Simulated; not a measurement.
Input of the run:

```
crystal:
  lattice:
    - [3.0952150391, 0.0, 0.0]
    - [0.0, 3.0952150391, 0.0]
    - [0.0, 0.0, 4.3564074513]
  atoms:
    - { symbol: Sc, position: [0.5, 0.5, 0.5] }
    - { symbol: Ti, position: [0.0, 0.0, 0.0] }
    - { symbol: "N", position: [0.0, 0.0, 0.5] }
    - { symbol: "N", position: [0.5, 0.5, 0.0] }
basis:
  ecutwfc: 420
kpoints:
  mp_grid: { grid: [16, 16, 10] }
  band_path:
    path:
      - [[0.0, 0.0, 0.0], [0.0, 0.5, 0.0], [0.5, 0.5, 0.0], [0.0, 0.0, 0.0], [0.0, 0.0, 0.5], [0.0, 0.5, 0.5], [0.5, 0.5, 0.5], [0.0, 0.0, 0.5]]
      - [[0.0, 0.5, 0.0], [0.0, 0.5, 0.5]]
      - [[0.5, 0.5, 0.0], [0.5, 0.5, 0.5]]
    npoints: 14
hamiltonian:
  xc: pbe
scf:
  occupations: { method: gaussian, width: 0.1 }
  n_extra_bands: 10
output:
  forces: true
  stress: true
  eigenvalues: true
  populations: true
  dos: { projected: true, de: 0.02, nscf_kmesh: { grid: [20, 20, 12] } }
  bader: true
  write_density: true
  write_potential: true
  elf: true
  volumetric_format: npy
```

Run as:
```bash
dft run input.yaml --threads 1 --pin off --max-ram 2560MiB --backend cpu --events-out ev --progress --plain --runs-dir out
```

What will the band structure look like? The path is Γ–X–M–Γ–Z–R–A–Z|X–R|M–A.

A metal: 2 bands cross the Fermi level along this path. Bands cross the Fermi level on Γ–X, X–M, M–Γ, Γ–Z, Z–R, A–Z and M–A, and not on R–A and X–R. At A the nearest levels lie 4.23 eV below and 1.02 eV above the Fermi level.

The structure is an invented one, so it need not be a known or stable phase. The electron count is odd and the run has no spin polarisation, so a magnetic state may lie lower.

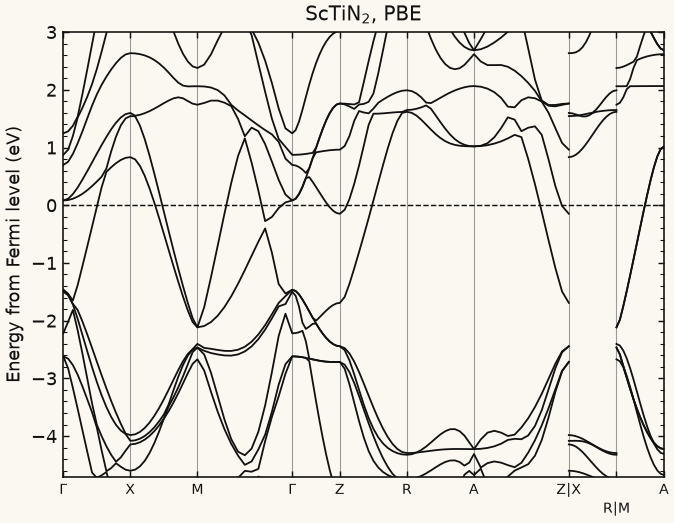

Band structure. Energies are counted from the Fermi level.

Time and hardware: a run of the PBE single point behind this (4 atoms in its input) took 71 s (wall time) on one thread of Arm Neoverse V1, with a peak memory of 0.59 GiB. The host was shared, so the time is rough. The program was a development build.
